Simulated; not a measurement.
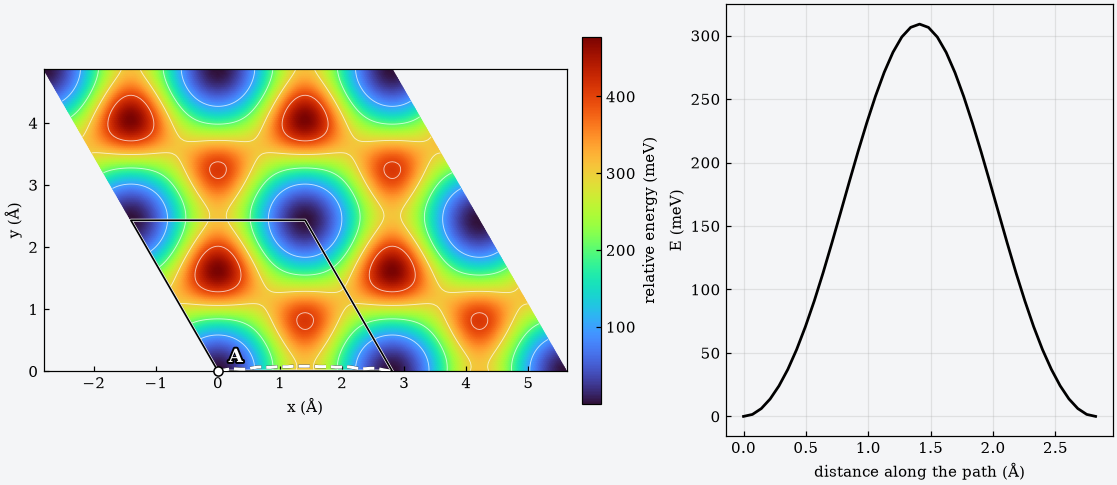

F on a Pt(111) slab cut from the Fm-3m phase, its upper half relaxed before the scan (12 atoms of substrate and one adsorbate in a 2 × 2 cell). F is moved over the surface cell; relaxed at each place: the height of the adsorbate's atoms; substrate rigid; the origin of the map has the adsorbate above Pt9. Places are given modulo a cell vector. The map is drawn in real space over the plane of the surface. The scan uses a 6 × 6 grid; 10 points were computed and 26 follow by symmetry. Places are given in fractions of the 1 × 1 surface cell. Energies are in meV, from the lowest grid point. Theory: DFT PBE, scalar-relativistic, plane waves, PAW. Settings: cutoff 420 eV, k-mesh 6×6×1, gaussian smearing 0.1 eV, no spin polarisation.

In the figure: a smooth colour map with a few white contour lines, a line along the lowest path, the outline of one cell of the 2 × 2 shown, the energy along the path at the right, the start A. Between grid points the surface is interpolated.

Q: Describe the path and its barrier.

A: The easiest path leads from the well at the top site over a surface Pt atom, (0/6, 0/6) of the cell vectors to its copy one period on. Its highest point lies about 310 meV above the bottom of the first well on the interpolated surface, at about (0.52, 0.03) of the cell vectors. This is the barrier on the constrained surface; relaxing the other coordinates would change it.

PAW datasets: the set soft_1.

A run of the calculation behind this (13 atoms in its input) took 19 min (wall time) on 4 threads of AMD EPYC 7R43 (Zen 3). Launch command: `dft run input.yaml --threads 4 --pin off --max-ram 12288MiB --backend cpu --events-out ev --progress --plain --runs-dir out`. The host was shared, and the program was a development build.
